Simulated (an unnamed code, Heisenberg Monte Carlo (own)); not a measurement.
# LaCo5: a mean-field model with two kinds of site, by hand

LaCo5 holds two kinds of magnetic site. Work out the mean-field ordering temperature by hand from the computed couplings, and check the program's value.

Main program and level: unnamed code; PBEsol; plane-wave spin-polarised DFT, collinear, default PAW files, exchange couplings from one run's states.

In doubt: couplings from runs with rigid moments are approximate, which bears on exchange couplings and what follows from them.

## (1) Set-up

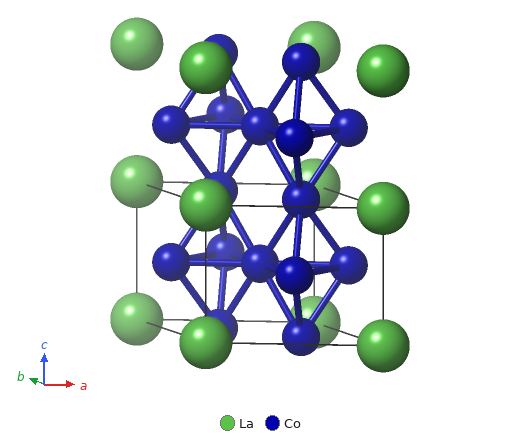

The cell as given, slightly off an axis (lanthanum green, cobalt blue). 1×1×2 cells are drawn. Some periodic images of atoms are drawn too.

## (2) Given

Input file input.yaml:

```yaml
crystal:
  lattice:
    - [5.109, 0.0, 0.0]
    - [-2.5545, 4.4245237879, 0.0]
    - [0.0, 0.0, 3.97]
  atoms:
    - { symbol: La, position: [0.0, 0.0, 0.0] }
    - { symbol: Co, position: [0.3333333333, 0.6666666667, 0.0], spin: 1.6 }
    - { symbol: Co, position: [0.6666666667, 0.3333333333, 0.0], spin: 1.6 }
    - { symbol: Co, position: [0.5, 0.0, 0.5], spin: 1.5 }
    - { symbol: Co, position: [0.5, 0.5, 0.5], spin: 1.5 }
    - { symbol: Co, position: [0.0, 0.5, 0.5], spin: 1.5 }
magnetization:
  spin_polarized: true
kpoints:
  mp_grid: { grid: [8, 8, 8] }
  band_path:
    path:
      - [0.0, 0.0, 0.0]
      - [0.5, 0.0, 0.0]
      - [0.3333333333, 0.3333333333, 0.0]
      - [0.0, 0.0, 0.0]
      - [0.0, 0.0, 0.5]
      - [0.5, 0.0, 0.5]
      - [0.3333333333, 0.3333333333, 0.5]
    npoints: 11
hamiltonian:
  xc: pbesol
scf:
  occupations: { method: fermi_dirac, width: 0.15 }
  lower_state_search: "off"
output:
  write_bands: true
  eigenstates:
    nscf_kmesh: { grid: [10, 10, 10] }
    top_band: c96
    exchange_couplings: { magnetic: [{ species: Co }], moments: rigid }
checkpoint:
  read: ground.run
```

Command:

```bash
$ dft run input.yaml --threads 4 --pin off --max-ram 8192MiB --backend cpu --events-out ev --progress --plain --runs-dir out
```

Numbers of over 12 decimals in the logs are rounded to 6 here.

Output:

```text
[...]
k-point 0 ↑: bands = [... 44 lower, 13.9417, 14.2113, 14.2113, 14.9251, 15.0483, 15.0483, 15.6396, 16.4261, ... 14 higher]
  k-point 1 ↑: bands = [... 44 lower, 13.9309, 14.2278, 14.2278, 14.8718, 14.8718, 14.9252, 15.6675, 16.1744, ... 14 higher]
  k-point 2 ↑: bands = [... 44 lower, 14.0411, 14.3207, 14.3207, 14.4256, 14.4256, 14.8253, 14.9253, 15.7614, ... 14 higher]
  k-point 49 ↓: bands = [... 44 lower, 15.4177, 15.4977, 15.6692, 15.6889, 15.8951, 16.1137, 16.3173, 16.7503, ... 14 higher]
[key lines of the parts left out:]
SCF converged after 2 iterations
Magnetization: 6.9926 μB (51.4963 up, 44.5037 down)
Free energy (F): -31626.266811 eV
Fermi energy:    15.450148 eV
```

Elapsed: 2.4 min, on 4 threads of Arm Neoverse V1, shared host; peak memory 1.4 GiB.

This run about the ferromagnetic state, at rigid moments, gave the couplings below, with E = −Σ J_ij e_i·e_j over ordered pairs of unit vectors. The magnetic atoms fall into two kinds: Co(A) (Co2 and Co3) and Co(B) (Co4, Co5 and Co6). For one atom of each kind the table lists the shells whose term z × |J| reaches 10 % of the larger total from either end (a cut chosen so that the result stays within 4 % of the full sum); s is +1 for parallel and −1 for opposed moments in this state.

| from | to | distance (Å) | z | s | J (meV) | z s J (meV) |
| --- | --- | --- | --- | --- | --- | --- |
| Co(A) | Co(A) | 2.95 | 3 | +1 | 5.84 | 17.5 |
| Co(A) | Co(B) | 2.47 | 6 | +1 | 16.5 | 99 |
| Co(A) | Co(B) | 4.38 | 12 | +1 | 1.56 | 18.7 |
| Co(B) | Co(A) | 2.47 | 4 | +1 | 16.5 | 66 |
| Co(B) | Co(A) | 4.38 | 8 | +1 | 1.56 | 12.5 |
| Co(B) | Co(B) | 2.55 | 4 | +1 | 12.3 | 49.2 |

## (3) The molecular fields

Let m_A and m_B be the thermal means along each atom's own direction. Each pair counts twice, so an atom of kind a feels h_a = 2 Σ_b M_ab m_b, with M_ab the sum of z s J from a to the atoms of kind b. For classical unit spins m_a ≈ h_a/(3 k_BT) near the transition, so order sets in where k_BT = (2/3) λ, with λ the largest eigenvalue of M.

| M (meV) | to Co(A) | to Co(B) |
| --- | --- | --- |
| from Co(A) | 17.52 | 117.7 |
| from Co(B) | 78.48 | 49.2 |

λ = (M_AA + M_BB)/2 + √[((M_AA − M_BB)/2)² + M_AB M_BA] = 33.36 + √[(-15.84)² + 9239] = 131 meV, so T = 2 × 130.8 / (3 × 0.08617) = 1012 K. The program, with all shells, gives 1047 K.

## (4) Results

| Property | Result |
| --- | --- |
| largest eigenvalue of M | 131 meV |
| mean-field temperature by hand | 1012 K |
| mean-field temperature of the program | 1047 K |

The 2 × 2 matrix gives a mean-field temperature of 1012 K, 3.4 % from the program's value. The eigenvector has m_B/m_A = 0.96: just below the transition both kinds order alike. With fluctuations the other estimates are 750 K by Tyablikov, 770 K by Monte Carlo (own code), smoothed heat-capacity peak and 846 K by its susceptibility peak.

To bear in mind: On simple test lattices, Monte Carlo cells of this size put the heat-capacity peak about 5 % under the transition. This exercise is set only for crystals whose listed pairs give the program's mean-field value within 4 %, so that agreement is no test of the method. Temperatures are for classical spins of fixed length. Couplings at rigid moments can miss size and sign. Moments collapsed or turned in other starts, so a Heisenberg model is a rough guide here. The cell is a database entry; whether it is the phase that this substance takes at low temperature was not checked, so the results belong to this structure alone. The program's own search for lower states was off in the run that this rests on.

[Logs and program files are shortened in this print: banners, set-up blocks, solver, clock and traceback lines can be left out without a mark of their own.]

[Logs are printed without paths, hosts, clocks, repeated set-up lines and the standing remarks that a program may print on its own settings, such as how far it seeks lower states.]

[Hosts, paths, dates, database ids (printed as entryN), source tags and the programs' standing remarks are cut or masked in the printed files.]

[Where a cell is said to come from a database of computed structures, the database is the Materials Project.]
